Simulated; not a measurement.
**C (Fd-3m):V_C-V_C, thermodynamic levels from a 128-atom cell**

Wanted: the transition levels of a complex in C (Fd-3m), from a cell of 128 host atoms with 2 C taken out.

Main program and level: unnamed code; place-levels on PBEsol runs: charge-transition levels and formation energies with image-charge correction and potential alignment at the atomic sites; PAW set soft_1.

**What experiment says.**

“Enhanced Electron Emission Performance and Air‐Surface Stability in ScO‐Terminated Diamond for Thermionic Energy Converters” (2024, pmc:11600692) quotes from earlier work for C, diamond (bulk crystal): band gap (experimental band gap used as input) 5.47 eV [Literature experimental gap used as input, no source or temperature given; indirect gap …].

Most raw output is cut from this account.

**1. Set-up**

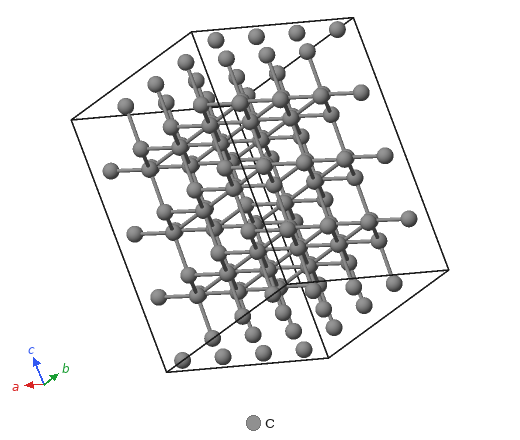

The starting structure, seen slightly off an axis (carbon grey). Bonds to atoms that aren't drawn are left out.

The cell holds 126 atoms: 126 C. Its edges and angles: a = 10.052 Å, b = 10.052 Å, c = 10.052 Å, α = 60.0°, β = 60.0°, γ = 60.0°. It derives from C (space group Fd-3m). Nearest the centre at fractional (0.406, 0.531, 0.531): C54 at 1.94 Å, C53 at 1.94 Å, C84 at 1.94 Å, C83 at 1.94 Å, C77 at 1.94 Å, C60 at 1.94 Å, C76 at 2.63 Å, C55 at 2.63 Å.

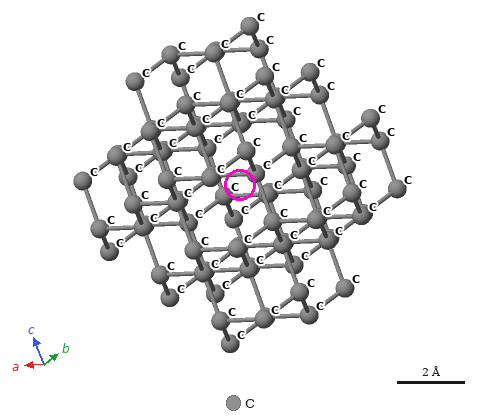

The atoms within 5 Å of the centre. A ring marks the centre wherever it is empty.

Known beforehand: the electronic dielectric constant, 5.87, and the static one, 5.87, from a response run on this crystal (DFPT, PBEsol) at that run's own cell.

The cell's shortest repeat is 10.1 Å.

**2. The runs of each charge state**

Levels follow from differences of total energies between charge states, each relaxed by itself.

Random displacements of about 0.05 Å break the site symmetry at the start, so that the relaxation can reach a distorted minimum if there is one. Forces are taken at one point at (¼, ¼, ¼). The cell holds 2 electrons more than the neutral one, with a uniform background that keeps it neutral on the whole.

The sampling was tested on the host first: at the k-points planned (1x1x1 shifted 0.25 0.25 0.25) its energy lies 0.034 eV an atom from the dense-mesh value, so the final energies take a denser sampling.

One state's input; the others differ in charge, spin, start and seed, and in occupations where the table says so.

The input, qm2.relax/input.yaml:

```yaml
crystal:
  lattice:
    - [0.0, 7.10752372, 7.10752372]
    - [7.10752372, 0.0, 7.10752372]
    - [7.10752372, 7.10752372, 0.0]
  atoms:
    - { symbol: C, position: [0.0, 0.0, 0.0] }
    - { symbol: C, position: [0.0625, 0.0625, 0.0625] }
[... 43 atom lines left out ...]
    - { symbol: C, position: [0.3125, 0.3125, 0.5625] }
[... 1 atom line left out ...]
    - { symbol: C, position: [0.3125, 0.3125, 0.8125] }
[... 3 atom lines left out ...]
    - { symbol: C, position: [0.3125, 0.5625, 0.3125] }
    - { symbol: C, position: [0.25, 0.5, 0.5] }
    - { symbol: C, position: [0.25, 0.5, 0.75] }
    - { symbol: C, position: [0.3125, 0.5625, 0.8125] }
[... 3 atom lines left out ...]
    - { symbol: C, position: [0.3125, 0.8125, 0.3125] }
    - { symbol: C, position: [0.25, 0.75, 0.5] }
    - { symbol: C, position: [0.3125, 0.8125, 0.5625] }
[... 14 atom lines left out ...]
    - { symbol: C, position: [0.5, 0.25, 0.5] }
    - { symbol: C, position: [0.5625, 0.3125, 0.5625] }
    - { symbol: C, position: [0.5, 0.25, 0.75] }
    - { symbol: C, position: [0.5625, 0.3125, 0.8125] }
[... 2 atom lines left out ...]
    - { symbol: C, position: [0.5, 0.5, 0.25] }
    - { symbol: C, position: [0.5625, 0.5625, 0.3125] }
    - { symbol: C, position: [0.5625, 0.5625, 0.5625] }
    - { symbol: C, position: [0.5, 0.5, 0.75] }
[... 3 atom lines left out ...]
    - { symbol: C, position: [0.5, 0.75, 0.25] }
    - { symbol: C, position: [0.5625, 0.8125, 0.3125] }
    - { symbol: C, position: [0.5, 0.75, 0.5] }
[... 34 atom lines left out ...]
    - { symbol: C, position: [0.8125, 0.8125, 0.8125] }
  host:
    repeats: [4, 4, 4]
    atoms:
      - { symbol: C, position: [0.0, 0.0, 0.0] }
      - { symbol: C, position: [0.25, 0.25, 0.25] }
total_charge: -2
basis:
  ecutwfc: 420
  xc_grid: 2
hamiltonian:
  xc: pbesol
  pseudopotentials: { kind: paw, paw: { folder: soft_1 }, xc_functional: pbe }
kpoints:
  mp_grid: { grid: [1, 1, 1], shift: [0.25, 0.25, 0.25] }
scf:
  occupations: { method: fixed }
  max_iter: 100
output:
  forces: true
  charged_corrections:
    epsilon: 5.87
    static_epsilon: 5.87
    defect_position: [0.40625, 0.53125, 0.53125]
relax:
  f_tol: 0.02
  max_steps: 80
  random_displacement: { amplitude: 0.05, seed: 6577 }
checkpoint:
  write: "../qm2.relax.run"
  compress: false
  write_wavefunctions: true
  write_every: 100000
```

The run is started by

```sh
$ dft run input.yaml --threads 4 --pin off --max-ram 15073MiB --backend cpu --events-out ev --progress --plain --runs-dir out
```

The relaxed structure is kept and the sampling changed to a 2×2×2 shifted mesh.

The run of this state that the levels use, under PBEsol:

The input, qm2.point/input.yaml:

```yaml
crystal:
  checkpoint: "../qm2.relax.run"
  host: checkpoint
total_charge: -2
basis:
  ecutwfc: 420
  xc_grid: 2
hamiltonian:
  xc: pbesol
  pseudopotentials: { kind: paw, paw: { folder: soft_1 }, xc_functional: pbe }
kpoints:
  mp_grid: { grid: [2, 2, 2], shift: [0.5, 0.5, 0.5] }
scf:
  occupations: { method: fermi_dirac, width: 0.01 }
  max_iter: 100
output:
  forces: true
  eigenvalues: true
  charged_corrections:
    epsilon: 5.87
    static_epsilon: 5.87
    defect_position: [0.40625, 0.53125, 0.53125]
  eigenstates: { localisation: true }
  populations: true
checkpoint:
  read: "../qm2.relax.run"
  write: "../qm2.point.run"
  compress: false
  write_wavefunctions: false
  write_every: 100000
```

Relaxations under PBEsol at one point at (¼, ¼, ¼); times on 4 threads of Arm Neoverse V2, shared host:

| charge | moment (μB) | occupations | outcome | steps | largest displacement against the far atoms (Å) | time |
| --- | --- | --- | --- | --- | --- | --- |
| −2 | 0 | fixed | converged | 5 | 0.08 | 68 s |
| −2 | 2 | fixed | converged | 8 | 0.10 | 6.9 min |
| −1 | 1 | fixed | converged | 7 | 0.10 | 4.2 min |
| 0 | 0 | fixed | converged | 14 | 0.11 | 3.6 min |
| 0 | 2 | fixed | converged | 6 | 0.09 | 3.3 min |
| +1 | 1 | fixed | converged | 6 | 0.12 | 3.7 min |
| +2 | 0 | fixed | converged | 7 | 0.12 | 76 s |
| +2 | 2 | fixed | converged | 7 | 0.12 | 4.1 min |

Single points under PBEsol at a 2×2×2 shifted mesh; times on 4 threads of Arm Neoverse V2, shared host:

| charge | moment (μB) | occupations | outcome | time |
| --- | --- | --- | --- | --- |
| −2 | 0 | fermi-dirac | converged | 1.7 min |
| −2 | 2 | fermi-dirac | converged | 30 min |
| −1 | 1 | fermi-dirac | converged | 4.3 min |
| 0 | 0 | fermi-dirac | converged | 1.7 min |
| 0 | 2 | fermi-dirac | converged | 3.9 min |
| +1 | 1 | fermi-dirac | converged | 4 min |
| +2 | 0 | fermi-dirac | converged | 87 s |
| +2 | 2 | fermi-dirac | converged | 3.7 min |

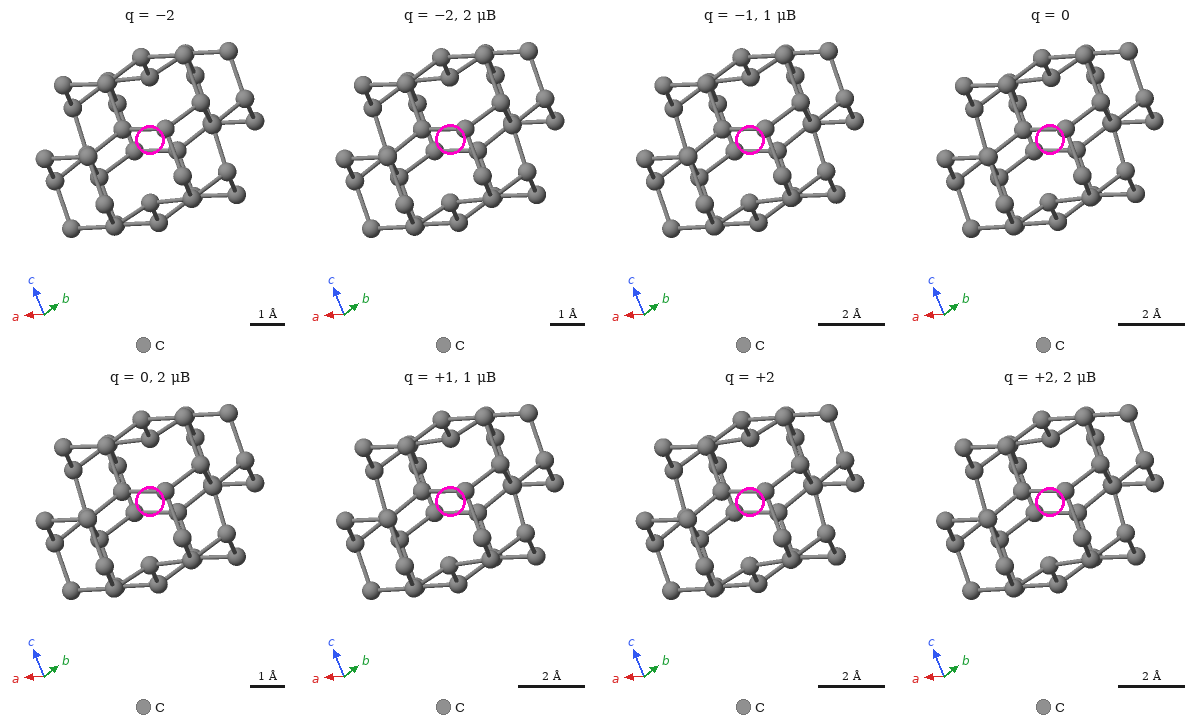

The structures near the centre after relaxation with PBEsol, by charge. A ring marks the centre wherever it is empty.

Distances (Å) from the ideal centre to the nearest atoms after relaxation with PBEsol:

```
charge  moment (μB)      1.      2.      3.      4.      5.      6.
    −2            0  C 1.99  C 1.99  C 2.00  C 2.00  C 2.00  C 2.01
    −2            2  C 1.99  C 1.99  C 2.00  C 2.00  C 2.03  C 2.03
    −1            1  C 2.00  C 2.00  C 2.00  C 2.01  C 2.02  C 2.03
     0            0  C 1.99  C 2.00  C 2.02  C 2.03  C 2.03  C 2.03
     0            2  C 2.02  C 2.02  C 2.02  C 2.02  C 2.02  C 2.03
    +1            1  C 2.02  C 2.03  C 2.03  C 2.03  C 2.05  C 2.05
    +2            0  C 2.05  C 2.05  C 2.05  C 2.05  C 2.05  C 2.06
    +2            2  C 2.03  C 2.03  C 2.03  C 2.03  C 2.04  C 2.05
```

**3. Placing the levels, PBEsol**

A charged cell interacts with its images and the background, and its potential has another zero than the host's. place-levels removes the first by a point-charge model, screened by the static dielectric constant since the ions have relaxed around the charge, and the second by comparing potentials at atoms far from the defect.

The host is a run of the defect-free crystal in the same cutoffs, grids and k-points, so that basis and sampling errors cancel in part in the differences. The host is run in a cell of 2 atoms on a matching mesh. Its band edges are searched through the zone by a band path, so the gap is smaller than, or equal to, that on the mesh. Chemical potentials are energies per atom of C (diamond), run with the same functional and cutoff. Carbon is taken as diamond, which semilocal functionals can put about 0.1 eV an atom over graphite.

The input, levels.point.yaml:

```yaml
host:
  run: host.point.run
states: [qm2.point.run, qm2_M2.point.run, qm1_M1.point.run, q0.point.run, q0_M2.point.run, qp1_M1.point.run, qp2.point.run, qp2_M2.point.run]
geometry_from:
  qm2.point.run: qm2.relax.run
  qm2_M2.point.run: qm2_M2.relax.run
  qm1_M1.point.run: qm1_M1.relax.run
  q0.point.run: q0.relax.run
  q0_M2.point.run: q0_M2.relax.run
  qp1_M1.point.run: qp1_M1.relax.run
  qp2.point.run: qp2.relax.run
  qp2_M2.point.run: qp2_M2.relax.run
  host.point.run: host.relax.run
chemical_potentials:
  C:
    energy: -246.668769
    dataset: "<sha256 of the dataset>"
epsilon: 5.87
static_epsilon: 5.87
vertical:
  - { from: qm2.point.run, to: qm2.point_neutral.run }
  - { from: qm2_M2.point.run, to: qm2_M2.point_neutral.run }
  - { from: qm1_M1.point.run, to: qm1_M1.point_neutral.run }
  - { from: qp1_M1.point.run, to: qp1_M1.point_neutral.run }
  - { from: qp2.point.run, to: qp2.point_neutral.run }
  - { from: qp2_M2.point.run, to: qp2_M2.point_neutral.run }
```

The run is started by

```sh
$ dft place-levels levels.point.yaml -- --threads 4 --pin off --max-ram 15073MiB
```

Elapsed: 1.1 s, on 4 threads of Arm Neoverse V2, shared host.

Levels between the charges placed, in eV above the valence top:

|  | gap (eV) | (+2/+1) | (+1/0) | (0/−1) | (−1/−2) |
| --- | --- | --- | --- | --- | --- |
| PBEsol | 4.02 | 0.00 | 0.68 | 1.83 | 2.98 |

Corrections by state:

```csv
charge,moment (μB),image terms and alignment (eV),band filling (eV),ε used,"over the lowest of its charge, as the program ranks them, band filling apart (eV)"
+2,0.0,0.581,-0.273,5.87,0.000
+1,1.0,-0.035,-,5.87,0.000
0,2.0,0.000,-,-,0.000
−1,1.0,0.711,-,5.87,0.000
−2,0.0,2.123,-,5.87,0.000
+2,2.0,0.459,-,5.87,0.960
0,0.0,0.000,-,-,0.139
−2,2.0,2.113,-,5.87,0.113
```

The charged structures listed were also run neutral, and place-levels reads from each pair, by the potential or the spins, how wide the charge is by which they differ; that can be the carrier of either run.

```
charge  rms radius (Å)  spread where it is widest against the cell (Å)  wide from (Å)  reading
    +2             2.7                                            1.64           1.42     wide
    +1             2.6                                            1.56           1.42     wide
    −1             2.5                                            1.55           1.42     wide
    −2             2.5                                            1.47           1.42     wide
```

The neutral runs of these pairs need not share the spin of the lowest neutral state, and very wide values only mean spread over the cell.

From the program's caveats on the states, each cut to its opening words:

- charge +2, +1 (1 μB), −1 (1 μB), −2 (2 μB): it parts from the run at its places by a charge that spreads by about 1.6 Å along one vector (1.4 Å or more is wide), by its potential at epsilon 5.87, taken [...]
- charge +2: a band-filling correction moves a carrier to the host's band edge, which changes its energy by -0.273 eV
- charge −1 (1 μB): its moments are held at its close (magnetization.spin_locking), by a field of 0.043 eV a Bohr magneton, and its energy and levels are of the state that this [...]
- charge −2: it parts from the run at its places by a charge that spreads by about 1.5 Å along one vector (1.4 Å or more is wide), by its potential at epsilon 5.87, taken [...]
- charge +2 (2 μB): it parts from the run at its places by a charge that spreads by about 2 Å along one vector (1.4 Å or more is wide), by its potential at epsilon 5.87, taken for [...]
- charge +2 (2 μB): its moments are held at its close (magnetization.spin_locking), by a field of 0.567 eV a Bohr magneton, and its energy and levels are of the state that this [...]

Chemical potentials of the elements' reference phases, run alike. Formation energies (elemental references), with the Fermi level at the valence top and at the conduction bottom (gap 4.02 eV):

```csv
charge,at valence top (eV),at conduction bottom (eV),correction included (eV)
+2,8.67,16.71,0.31
+1,8.67,12.69,-0.03
0,9.35,9.35,0.00
−1,11.18,7.16,0.71
−2,14.16,6.12,2.12
```

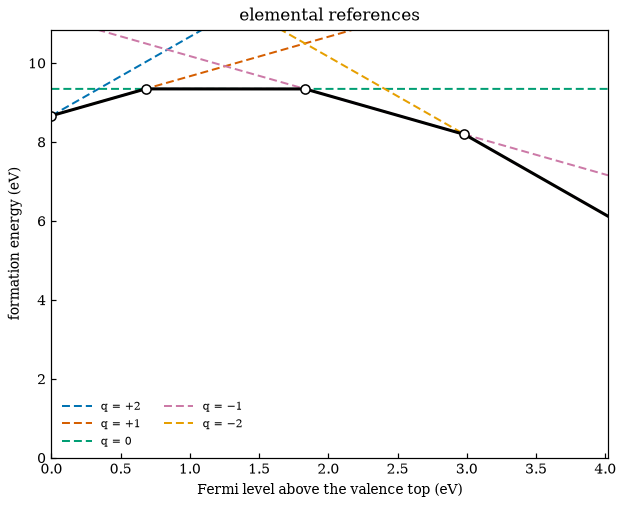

Formation energy against Fermi level; the thick line follows the lowest charge state and circles mark the transition levels.

Charge transition levels, in eV, zero at the valence-band top of the host:

```
         conduction bottom  valence top
V_C-V_C               4.02         0.00
```

|  | level | energy (eV) |
| --- | --- | --- |
| V_C-V_C | (+2/+1) | 0.00 |
| V_C-V_C | (+1/0) | 0.68 |
| V_C-V_C | (0/−1) | 1.83 |
| V_C-V_C | (−1/−2) | 2.98 |

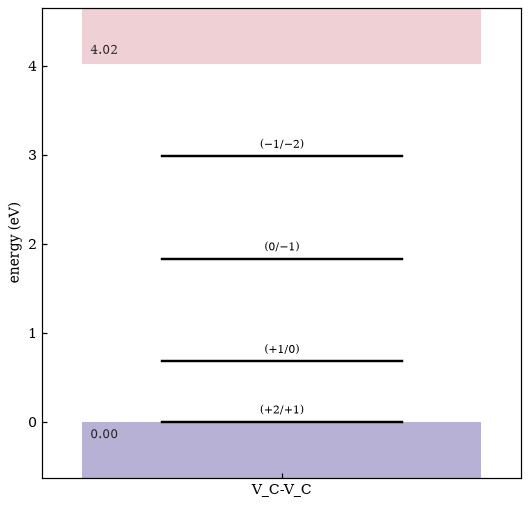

Charge transition levels. Shaded: valence and conduction bands.

**4. Effect of the sampling**

The relaxations' own energies give the levels at their sampling, for comparison.

The input, levels.relax_mesh.yaml:

```yaml
host:
  run: host.relax.run
states: [qm2.relax.run, qm2_M2.relax.run, qm1_M1.relax.run, q0.relax.run, q0_M2.relax.run, qp1_M1.relax.run, qp2.relax.run, qp2_M2.relax.run]
chemical_potentials:
  C:
    energy: -246.668769
    dataset: "<sha256 of the dataset>"
```

The run is started by

```sh
$ dft place-levels levels.relax_mesh.yaml -- --threads 4 --pin off --max-ram 15073MiB
```

The job ended after 0.34 s (4 threads).

Levels between neighbouring charges, in eV above the valence top:

|  | gap (eV) | (+2/+1) | (+1/0) | (0/−1) | (−1/−2) |
| --- | --- | --- | --- | --- | --- |
| one point at (¼, ¼, ¼) | 4.01 | -0.03 | 0.70 | 1.84 | 2.93 |
| a 2×2×2 shifted mesh | 4.02 | 0.00 | 0.68 | 1.83 | 2.98 |

Going from one point at (¼, ¼, ¼) to a 2×2×2 shifted mesh moves the levels that carry no band-filling term by up to 0.05 eV and formation energies against the elements by up to 0.86 eV; band-filling terms, which differ between samplings, are in these energies.

**5. Results**

```json
{
  "gap of the host": "4.02 eV (PBEsol)",
  "level (plus 2/plus 1)": "0.00 eV above the valence top (-0.27 eV above the valence top without the band-filling term)",
  "level (plus 1/0)": "0.68 eV above the valence top",
  "level (0/minus 1)": "1.83 eV above the valence top",
  "level (minus 1/minus 2)": "2.98 eV above the valence top",
  "lowest of the charges placed, just above the valence top (0.02 eV)": "+1",
  "lowest of the charges placed, just below the conduction bottom (0.02 eV)": "−2",
  "lowest formation energy at mid-gap of the charges run, elemental references": "9.17 eV"
}
```

What this shows: Of the charges placed (−2, −1, 0, +1 and +2), the lowest changes at 0.68 eV (+1/0), 1.83 eV (0/−1) and 2.98 eV (−1/−2) above the valence top, in a gap of 4.02 eV. (−1/−2) lies nearer to a band edge than the share of the finite-size correction in it (1.41 eV), and that correction holds for a localised charge alone. Charges below −2 were not placed, so these runs say nothing of levels that involve them. States placed: +2 at 0 μB and 2 μB; +1 at 1 μB; 0 at 2 μB and 0 μB; −1 at 1 μB; −2 at 0 μB and 2 μB. Other spin states or structures, where not listed, weren't placed. The program finds carriers beyond a band edge of the host and adds a band-filling term at charge +2 (-0.27 eV); steps to such a charge show no bound level, and a defect level inside a band would be read the same way. Corrections reach 2.1 eV, so the cell is small for these charges and their levels are rough. Going from one point at (¼, ¼, ¼) to a 2×2×2 shifted mesh moves the levels that carry no band-filling term by up to 0.05 eV and formation energies against the elements by up to 0.86 eV; band-filling terms, which differ between samplings, are in these energies. Limits: PBEsol makes the gap too small and tends to spread out bound carriers; force components of up to 0.61 eV/Å remain in a run at the final settings.

Computed beside measured:

```
                             quantity  measured           PBEsol
band gap (least gap of the host) (eV)      5.47  4.02 (-1.45 eV)
```

Measured values from pmc:11600692 (2024).

Verdict: The band gap is off by -1.45 eV: a clear miss. Local and semilocal functionals usually give gaps below the measured ones. Zero-point and thermal motion shift the measured gap.

[Logs are printed without paths, hosts, clocks, repeated set-up lines and the standing remarks that a program may print on its own settings, such as how far it seeks lower states.]

[Hosts, paths, dates, database ids (printed as entryN), source tags and the programs' standing remarks are cut or masked in the printed files.]

[Where a table of states has a column of steps, it counts the stored structures, which are thinned; the runs took as many ionic steps or more.]

[A defect's name tells the site on which it was built; relaxed atoms can leave that site.]

[For some hosts the program warned that the k-mesh of the response run may be too coarse for force constants and the static dielectric constant; such warnings are not shown here.]
